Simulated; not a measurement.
# CH₆F₂Si₂: one molecule under many settings

How do the results and run time of CH₆F₂Si₂ respond when the settings are drawn wide?

The runs use an electronic-structure code, Gaussian basis; the settings change from run to run.

### Step 1. The geometry

The geometry comes from an earlier relaxation with PBE0-D4 in a triple-zeta def2 set; it is a stationary point, not always the lowest conformer.

SMILES `C[Si](F)(F)[SiH3]`, 11 atoms, charge 0, spin multiplicity 1.

Atoms are counted from 1 here; the program's logs count them from 0.

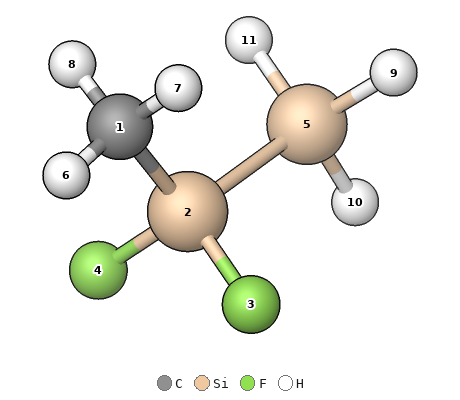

The geometry (carbon grey, silicon light orange, fluorine green, hydrogen white); atoms are numbered from 1 in the order of the file.

### Step 2. RPA/6-31G

Set apart from the defaults: charge +1, multiplicity 2, restricted open-shell orbitals, a grid of angular degree 47, relativity set to scalar, the search for lower states set to off.

The input, in.yaml:

```yaml
crystal:
  periodic: [false, false, false]
  atoms:
    - {symbol: C, position_ang: [-1.040910, -1.282707, 0.621380]}
    - {symbol: Si, position_ang: [0.477066, -0.598187, -0.178168]}
    - {symbol: F, position_ang: [1.752026, -1.067518, 0.662920]}
    - {symbol: F, position_ang: [0.634762, -1.260733, -1.623640]}
    - {symbol: Si, position_ang: [0.568711, 1.732095, -0.419942]}
    - {symbol: H, position_ang: [-0.976878, -2.372396, 0.681361]}
    - {symbol: H, position_ang: [-1.157021, -0.888945, 1.633799]}
    - {symbol: H, position_ang: [-1.932883, -1.021907, 0.047019]}
    - {symbol: H, position_ang: [0.480030, 2.375576, 0.918359]}
    - {symbol: H, position_ang: [1.839501, 2.135370, -1.075707]}
    - {symbol: H, position_ang: [-0.579103, 2.192550, -1.246680]}
basis:
  gaussian: {orbitals: 6-31G, final_grid: {core_spheres: 20, valence_spheres: 16, degree: 47}}
total_charge: 1
magnetization: {spin_polarized: false, initial_magnetization: 1}
hamiltonian: {xc: {name: HSE06}, pseudopotentials: {relativity: scalar}}
correlation: {method: rpa}
scf: {lower_state_search: off}
```

The run is started by

```bash
dft run in.yaml --threads 4 --pin off --events-out ev --progress --plain --max-ram 10444MiB
```

What it wrote:

```text
Functional definition: HSE06
  name "HSE06"
  cite "Heyd, Scuseria & Ernzerhof, J. Chem. Phys. 118, 8207 (2003) doi:10.1063/1.1564060"
  cite "Krukau, Vydrov, Izmaylov & Scuseria, J. Chem. Phys. 125, 224106 (2006) doi:10.1063/1.2404663"
  cite "Heyd & Scuseria, J. Chem. Phys. 120, 7274 (2004) doi:10.1063/1.1668634"
  cite "Ernzerhof & Perdew, J. Chem. Phys. 109, 3313 (1998) doi:10.1063/1.476928"
  cite "Perdew, Burke & Ernzerhof, Phys. Rev. Lett. 77, 3865 (1996) doi:10.1103/PhysRevLett.77.3865"
  parent pbe
  parameter a = 0.25
  parameter omega = 0.11/bohr
  # The whole range is PBE's own exchange, as in plane waves. The composition of these papers is wPBEh.
  exchange = pbe_x - a*pbe_x_sr(omega) + a*exact_x_sr(omega)
  correlation = pbe_c
these checks for a lower state are left out or cut short: stability, starts, cluster_reference, orbital_swaps, neighbouring_geometries, increment
755 factors; integrals over basis functions are off by at most 2.0e-4 eV
130 factors; integrals over basis functions are off by at most 4.0e-7 eV
mean field evaluation 1: about -22320.6119 eV, gradient 7.9e1 eV
mean field evaluation 2: about -22320.7902 eV, gradient 7.9e1 eV
mean field evaluation 4: about -22331.3275 eV, gradient 2.2e1 eV
mean field evaluation 8: about -22332.5387 eV, gradient 4.7e-1 eV
mean field evaluation 16: about -22332.5479 eV, gradient 7.0e-4 eV
mean field -22332.54791279 eV, -820.7059982502 hartree, gradient 2.3e-6 eV, S^2 0.750000; 0 other end points of the search recorded, 0 dependent functions left out
13 core orbitals not correlated: weight in the atoms' cores, before any rotation towards them, 1.000 or more for the frozen orbitals, at most 0.000 for the correlated occupied ones
reference -22282.70907848 eV, -818.8744548713 hartree; 16, 15 occupied and 36, 37 virtual orbitals, 755 factors
Total energy: -22300.89908173 eV, -819.5429251611 hartree
Relativity: scalar
Checks for a lower state left out: stability, starts, cluster_reference, orbital_swaps, neighbouring_geometries, increment
```

Wall time 2.1 s (4 threads of Arm Neoverse V1, shared host).

### Step 3. B97M-V/def2-TZVPP

This run has coordinates scaled by 1.05, density fitting with def2-universal-jkfit, the search for lower states set to light.

The input, in.yaml:

```yaml
crystal:
  periodic: [false, false, false]
  atoms:
    - {symbol: C, position_ang: [-1.092956, -1.346842, 0.652449]}
    - {symbol: Si, position_ang: [0.500919, -0.628096, -0.187077]}
    - {symbol: F, position_ang: [1.839627, -1.120894, 0.696065]}
    - {symbol: F, position_ang: [0.666500, -1.323769, -1.704822]}
    - {symbol: Si, position_ang: [0.597147, 1.818700, -0.440939]}
    - {symbol: H, position_ang: [-1.025722, -2.491016, 0.715429]}
    - {symbol: H, position_ang: [-1.214872, -0.933392, 1.715489]}
    - {symbol: H, position_ang: [-2.029527, -1.073002, 0.049370]}
    - {symbol: H, position_ang: [0.504032, 2.494355, 0.964277]}
    - {symbol: H, position_ang: [1.931476, 2.242139, -1.129492]}
    - {symbol: H, position_ang: [-0.608058, 2.302177, -1.309014]}
basis:
  gaussian: {orbitals: def2-TZVPP, fitting: {mean_field: def2-universal-jkfit}}
hamiltonian: {xc: {name: B97M-V}}
scf: {lower_state_search: light}
```

Same command.

What it wrote:

```text
Functional definition: B97M-V
  name "B97M-V"
  cite "Mardirossian & Head-Gordon, J. Chem. Phys. 142, 074111 (2015) doi:10.1063/1.4907719"
  cite "Becke, J. Chem. Phys. 107, 8554 (1997) doi:10.1063/1.475007"
  cite "Vydrov & Van Voorhis, J. Chem. Phys. 133, 244103 (2010) doi:10.1063/1.3521275"
  # Of w^i u^j: cxij and so on, Table III.
  parameter cx00 = 1.000
  parameter cx01 = 1.308
  parameter cx02 = 1.901
  parameter cx10 = 0.416
  parameter cx11 = 3.070
  parameter css00 = 1.000
  parameter css02 = -1.855
  parameter css10 = -5.668
  parameter css32 = -20.497
  parameter css42 = -20.364
  parameter cos00 = 1.000
  parameter cos01 = 1.573
  parameter cos03 = -6.298
  parameter cos10 = 2.535
  parameter cos32 = -6.427
  parameter b = 6.0
  parameter c = 0.01
  gx(w, u) = cx00 + cx01*u + cx02*u^2 + (cx10 + cx11*u)*w
  gss(w, u) = css00 + css02*u^2 + css10*w + (css32*w^3 + css42*w^4)*u^2
  gos(w, u) = cos00 + cos01*u + cos03*u^3 + cos10*w + cos32*w^3*u^2
  exchange = spin_sum(e_x_unif_s*gx(b97_w, b97_u_x))
  correlation = spin_sum(e_c_pw_mod_same_spin*gss(b97_w, b97_u_same))
      + integral(e_c_pw_mod_opposite_spin*gos(b97_w_opposite, b97_u_opposite)) + vv10(b, c)
593 factors; integrals over basis functions are off by at most 1.6e0 eV
mean field evaluation 1: about -22316.7349 eV, gradient 6.4e1 eV
mean field evaluation 2: about -22305.4589 eV, gradient 9.9e1 eV
mean field evaluation 4: about -22324.5528 eV, gradient 6.0e0 eV
mean field evaluation 8: about -22324.6406 eV, gradient 1.9e-1 eV
mean field evaluation 16: about -22324.6407 eV, gradient 4.6e-5 eV
mean field -22324.64065774 eV, -820.4154119869 hartree, gradient 4.7e-5 eV, S^2 0.000000; 0 other end points of the search recorded, 0 dependent functions left out
reference -22324.64072718 eV, -820.4154145389 hartree; 29, 29 occupied and 232, 232 virtual orbitals, 593 factors
Total energy: -22324.64072718 eV, -820.4154145389 hartree
```

Run time: 6.5 s. Hardware: 4 threads of Arm Neoverse V1, shared host.

### Step 4. revPBE/def2-SVPD

The input, in.yaml:

```yaml
crystal:
  periodic: [false, false, false]
  atoms:
    - {symbol: C, position_ang: [-1.040910, -1.282707, 0.621380]}
    - {symbol: Si, position_ang: [0.477066, -0.598187, -0.178168]}
    - {symbol: F, position_ang: [1.752026, -1.067518, 0.662920]}
    - {symbol: F, position_ang: [0.634762, -1.260733, -1.623640]}
    - {symbol: Si, position_ang: [0.568711, 1.732095, -0.419942]}
    - {symbol: H, position_ang: [-0.976878, -2.372396, 0.681361]}
    - {symbol: H, position_ang: [-1.157021, -0.888945, 1.633799]}
    - {symbol: H, position_ang: [-1.932883, -1.021907, 0.047019]}
    - {symbol: H, position_ang: [0.480030, 2.375576, 0.918359]}
    - {symbol: H, position_ang: [1.839501, 2.135370, -1.075707]}
    - {symbol: H, position_ang: [-0.579103, 2.192550, -1.246680]}
basis:
  gaussian: {orbitals: def2-SVPD}
hamiltonian: {xc: {name: revPBE}}
output: {forces: true}
```

Same command.

What it wrote:

```text
Functional definition: revPBE
  name "revPBE"
  cite "Zhang & Yang, Phys. Rev. Lett. 80, 890 (1998) doi:10.1103/PhysRevLett.80.890"
  cite "Perdew, Burke & Ernzerhof, Phys. Rev. Lett. 77, 3865 (1996) doi:10.1103/PhysRevLett.77.3865"
  parameter kappa = 1.245
  parameter beta = 0.06672455060314922
  exchange = pbe_x(kappa = kappa, mu = beta*pi^2/3)
  correlation = pbe_c(beta = beta)
1379 factors; their error is unknown
mean field evaluation 1: about -22303.3055 eV, gradient 6.6e1 eV
mean field evaluation 2: about -22287.9315 eV, gradient 1.1e2 eV
mean field evaluation 4: about -22312.1866 eV, gradient 6.7e0 eV
mean field evaluation 8: about -22312.2886 eV, gradient 4.8e-2 eV
mean field evaluation 16: about -22312.2458 eV, gradient 8.3e-5 eV
mean field -22312.24578565 eV, -819.9599088393 hartree, gradient 8.3e-5 eV, S^2 0.000000; 0 other end points of the search recorded, 0 dependent functions left out
the calculation of the forces begins
reference -22312.24585125 eV, -819.9599112500 hartree; 29, 29 occupied and 133, 133 virtual orbitals, 1379 factors
Total energy: -22312.24585125 eV, -819.9599112500 hartree
Atom 0 at    -1.040910    -1.282707     0.621380 Å, force    -0.006546     0.003944     0.002842 eV/Å
Atom 1 at     0.477066    -0.598187    -0.178168 Å, force    -1.472505     1.424616     0.599091 eV/Å
Atom 2 at     1.752026    -1.067518     0.662920 Å, force     1.737406    -0.619817     1.145954 eV/Å
Atom 3 at     0.634762    -1.260733    -1.623640 Å, force     0.213694    -0.883296    -1.972386 eV/Å
Atom 4 at     0.568711     1.732095    -0.419942 Å, force     0.010636    -0.055656    -0.000439 eV/Å
Atom 5 at    -0.976878    -2.372396     0.681361 Å, force     0.016025    -0.518927     0.035769 eV/Å
Atom 6 at    -1.157021    -0.888945     1.633799 Å, force    -0.071904     0.179476     0.483013 eV/Å
Atom 7 at    -1.932883    -1.021907     0.047019 Å, force    -0.435123     0.117178    -0.260004 eV/Å
Atom 8 at     0.480030     2.375576     0.918359 Å, force    -0.019663     0.147959     0.282711 eV/Å
Atom 9 at     1.839501     2.135370    -1.075707 Å, force     0.271772     0.095326    -0.140990 eV/Å
Atom 10 at    -0.579103     2.192550    -1.246680 Å, force    -0.243792     0.109196    -0.175561 eV/Å
Dipole moment:    -0.366669     0.134628     0.167792 e Å
```

Wall time 1.8 s (4 threads of Arm Neoverse V1, shared host).

Largest force 2.172 eV/Å, dipole 2.04 D.

### Step 5. B2GP-PLYP/def2-SVPD

This run has density fitting with def2-universal-jkfit.

Changes to in.yaml since step 4:

```diff
@@ -15,4 +15,4 @@
 basis:
-  gaussian: {orbitals: def2-SVPD}
-hamiltonian: {xc: {name: revPBE}}
+  gaussian: {orbitals: def2-SVPD, fitting: {mean_field: def2-universal-jkfit}}
+hamiltonian: {xc: {name: B2GP-PLYP}}
 output: {forces: true}
```

Launched as before.

What it wrote:

```text
Functional definition: B2GP-PLYP
  name "B2GP-PLYP"
  cite "Karton, Tarnopolsky, Lamère, Schatz & Martin, J. Phys. Chem. A 112, 12868 (2008) doi:10.1021/jp801805p"
  cite "Becke, Phys. Rev. A 38, 3098 (1988) doi:10.1103/PhysRevA.38.3098"
  cite "Lee, Yang & Parr, Phys. Rev. B 37, 785 (1988) doi:10.1103/PhysRevB.37.785"
  parameter a = 0.65
  parameter c = 0.36
  exchange = (1 - a)*b88_x + a*exact_x
  correlation = (1 - c)*lyp_c + c*(mp2_os + mp2_ss)
593 factors; integrals over basis functions are off by at most 3.5e-1 eV
mean field evaluation 1: about -22289.9035 eV, gradient 4.5e1 eV
mean field evaluation 2: about -22289.9045 eV, gradient 4.5e1 eV
mean field evaluation 4: about -22293.7553 eV, gradient 3.5e0 eV
mean field evaluation 8: about -22293.7830 eV, gradient 2.9e-2 eV
mean field evaluation 16: about -22293.7830 eV, gradient 1.7e-6 eV
mean field -22293.78300035 eV, -819.2814139938 hartree, gradient 1.7e-6 eV, S^2 0.000000; 0 other end points of the search recorded, 0 dependent functions left out
13 core orbitals not correlated: weight in the atoms' cores, before any rotation towards them, 1.000 or more for the frozen orbitals, at most 0.000 for the correlated occupied ones
reference -22293.78314985 eV, -819.2814194879 hartree; 16, 16 occupied and 133, 133 virtual orbitals, 593 factors
second order -23.32659185 eV of doubles, -0.00000000 eV of singles
the calculation of the forces begins
Total energy: -22302.18072291 eV, -819.5900246060 hartree
Atom 0 at    -1.040910    -1.282707     0.621380 Å, force     0.001638    -0.018519     0.000729 eV/Å
Atom 1 at     0.477066    -0.598187    -0.178168 Å, force    -1.144955     1.038791     0.471646 eV/Å
Atom 2 at     1.752026    -1.067518     0.662920 Å, force     1.148197    -0.428977     0.743103 eV/Å
Atom 3 at     0.634762    -1.260733    -1.623640 Å, force     0.153640    -0.600947    -1.292291 eV/Å
Atom 4 at     0.568711     1.732095    -0.419942 Å, force     0.017107     0.141033    -0.020226 eV/Å
Atom 5 at    -0.976878    -2.372396     0.681361 Å, force     0.001400    -0.168611     0.013584 eV/Å
Atom 6 at    -1.157021    -0.888945     1.633799 Å, force    -0.023217     0.060416     0.163105 eV/Å
Atom 7 at    -1.932883    -1.021907     0.047019 Å, force    -0.146232     0.039283    -0.088659 eV/Å
Atom 8 at     0.480030     2.375576     0.918359 Å, force     0.000281    -0.024241    -0.035540 eV/Å
Atom 9 at     1.839501     2.135370    -1.075707 Å, force    -0.037582    -0.019042     0.020014 eV/Å
Atom 10 at    -0.579103     2.192550    -1.246680 Å, force     0.029722    -0.019186     0.024535 eV/Å
Dipole moment:    -0.378078     0.164462     0.170847 e Å
```

It took 6 s on 4 threads of Arm Neoverse V1, shared host.

Largest force 1.616 eV/Å, dipole 2.14 D.

### Step 6. RPBE/cc-pVTZ

This run has atoms shaken by 0.03 Å, density fitting with def2-universal-jkfit, D3(BJ) with three-body dispersion.

The input, in.yaml:

```yaml
crystal:
  periodic: [false, false, false]
  atoms:
    - {symbol: C, position_ang: [-1.043052, -1.262874, 0.639600]}
    - {symbol: Si, position_ang: [0.490523, -0.600458, -0.237324]}
    - {symbol: F, position_ang: [1.775970, -1.070674, 0.672920]}
    - {symbol: F, position_ang: [0.626208, -1.254489, -1.674909]}
    - {symbol: Si, position_ang: [0.567808, 1.669192, -0.486451]}
    - {symbol: H, position_ang: [-0.991258, -2.399565, 0.657225]}
    - {symbol: H, position_ang: [-1.164592, -0.878417, 1.614337]}
    - {symbol: H, position_ang: [-1.958262, -1.035832, 0.086789]}
    - {symbol: H, position_ang: [0.482856, 2.389854, 0.947513]}
    - {symbol: H, position_ang: [1.832464, 2.151347, -1.101130]}
    - {symbol: H, position_ang: [-0.609935, 2.148914, -1.254595]}
basis:
  gaussian: {orbitals: cc-pVTZ, fitting: {mean_field: def2-universal-jkfit}}
hamiltonian: {xc: {name: RPBE}, dispersion: d3bjatm}
output: {forces: true}
```

Same command.

What it wrote:

```text
Functional definition: RPBE
  name "RPBE"
  cite "Hammer, Hansen & Nørskov, Phys. Rev. B 59, 7413 (1999) doi:10.1103/PhysRevB.59.7413"
  cite "Perdew, Burke & Ernzerhof, Phys. Rev. Lett. 77, 3865 (1996) doi:10.1103/PhysRevLett.77.3865"
  parameter kappa = 0.804
  parameter beta = 0.06672455060314922
  exchange = rpbe_x(kappa = kappa, mu = beta*pi^2/3)
  correlation = pbe_c(beta = beta)
593 factors; integrals over basis functions are off by at most 1.2e0 eV
mean field evaluation 1: about -22318.4683 eV, gradient 7.1e1 eV
mean field evaluation 2: about -22303.6018 eV, gradient 1.1e2 eV
mean field evaluation 4: about -22328.0682 eV, gradient 8.9e0 eV
mean field evaluation 8: about -22328.2264 eV, gradient 2.6e-1 eV
mean field evaluation 16: about -22328.2265 eV, gradient 4.6e-5 eV
mean field -22328.22648692 eV, -820.5471887790 hartree, gradient 4.6e-5 eV, S^2 0.000000; 0 other end points of the search recorded, 0 dependent functions left out
the calculation of the forces begins
reference -22328.22653103 eV, -820.5471903997 hartree; 29, 29 occupied and 213, 213 virtual orbitals, 593 factors
Total energy: -22329.59627698 eV, -820.5975276352 hartree
Atom 0 at    -1.043052    -1.262874     0.639600 Å, force     0.290486    -1.620889    -1.703559 eV/Å
Atom 1 at     0.490523    -0.600458    -0.237324 Å, force    -0.364016    -0.058909     1.982353 eV/Å
Atom 2 at     1.775970    -1.070674     0.672920 Å, force    -0.141932     0.056389    -0.291938 eV/Å
Atom 3 at     0.626208    -1.254489    -1.674909 Å, force     0.160549    -0.733042    -1.299928 eV/Å
Atom 4 at     0.567808     1.669192    -0.486451 Å, force     0.009966     1.302301     1.474690 eV/Å
Atom 5 at    -0.991258    -2.399565     0.657225 Å, force     0.086151     1.054165     0.174057 eV/Å
Atom 6 at    -1.164592    -0.878417     1.614337 Å, force     0.037886     0.456881     1.446860 eV/Å
Atom 7 at    -1.958262    -1.035832     0.086789 Å, force    -0.103348     0.187661    -0.240044 eV/Å
Atom 8 at     0.482856     2.389854     0.947513 Å, force     0.037760    -0.693635    -1.131100 eV/Å
Atom 9 at     1.832464     2.151347    -1.101130 Å, force     0.154974     0.005982    -0.197836 eV/Å
Atom 10 at    -0.609935     2.148914    -1.254595 Å, force    -0.168475     0.043095    -0.213554 eV/Å
Dipole moment:    -0.340391     0.057027     0.058307 e Å
```

Wall time 1.9 s (4 threads of Arm Neoverse V1, shared host).

Largest force 2.369 eV/Å, dipole 1.68 D.

### Step 7. B2GP-PLYP/cc-pVDZ

The input, in.yaml:

```yaml
crystal:
  periodic: [false, false, false]
  atoms:
    - {symbol: C, position_ang: [-1.040910, -1.282707, 0.621380]}
    - {symbol: Si, position_ang: [0.477066, -0.598187, -0.178168]}
    - {symbol: F, position_ang: [1.752026, -1.067518, 0.662920]}
    - {symbol: F, position_ang: [0.634762, -1.260733, -1.623640]}
    - {symbol: Si, position_ang: [0.568711, 1.732095, -0.419942]}
    - {symbol: H, position_ang: [-0.976878, -2.372396, 0.681361]}
    - {symbol: H, position_ang: [-1.157021, -0.888945, 1.633799]}
    - {symbol: H, position_ang: [-1.932883, -1.021907, 0.047019]}
    - {symbol: H, position_ang: [0.480030, 2.375576, 0.918359]}
    - {symbol: H, position_ang: [1.839501, 2.135370, -1.075707]}
    - {symbol: H, position_ang: [-0.579103, 2.192550, -1.246680]}
basis:
  gaussian: {orbitals: cc-pVDZ}
hamiltonian: {xc: {name: B2GP-PLYP}}
```

Launched as before.

What it wrote:

```text
Functional definition: B2GP-PLYP
  name "B2GP-PLYP"
  cite "Karton, Tarnopolsky, Lamère, Schatz & Martin, J. Phys. Chem. A 112, 12868 (2008) doi:10.1021/jp801805p"
  cite "Becke, Phys. Rev. A 38, 3098 (1988) doi:10.1103/PhysRevA.38.3098"
  cite "Lee, Yang & Parr, Phys. Rev. B 37, 785 (1988) doi:10.1103/PhysRevB.37.785"
  parameter a = 0.65
  parameter c = 0.36
  exchange = (1 - a)*b88_x + a*exact_x
  correlation = (1 - c)*lyp_c + c*(mp2_os + mp2_ss)
1011 factors; integrals over basis functions are off by at most 1.1e-3 eV
mean field evaluation 1: about -22299.5572 eV, gradient 4.3e1 eV
mean field evaluation 2: about -22299.6198 eV, gradient 4.3e1 eV
mean field evaluation 4: about -22303.1535 eV, gradient 3.1e0 eV
mean field evaluation 8: about -22303.1809 eV, gradient 3.1e-2 eV
mean field evaluation 16: about -22303.1809 eV, gradient 9.7e-6 eV
mean field -22303.18093896 eV, -819.6267818676 hartree, gradient 1.2e-6 eV, S^2 0.000000; 0 other end points of the search recorded, 0 dependent functions left out
13 core orbitals not correlated: weight in the atoms' cores, before any rotation towards them, 1.000 or more for the frozen orbitals, at most 0.000 for the correlated occupied ones
reference -22303.18107316 eV, -819.6267867995 hartree; 16, 16 occupied and 79, 79 virtual orbitals, 1011 factors
second order -22.24883457 eV of doubles, -0.00000000 eV of singles
Total energy: -22311.19065360 eV, -819.9211334517 hartree
```

It took 1.8 s on 4 threads of Arm Neoverse V1, shared host.

[end of part 1 of 2]
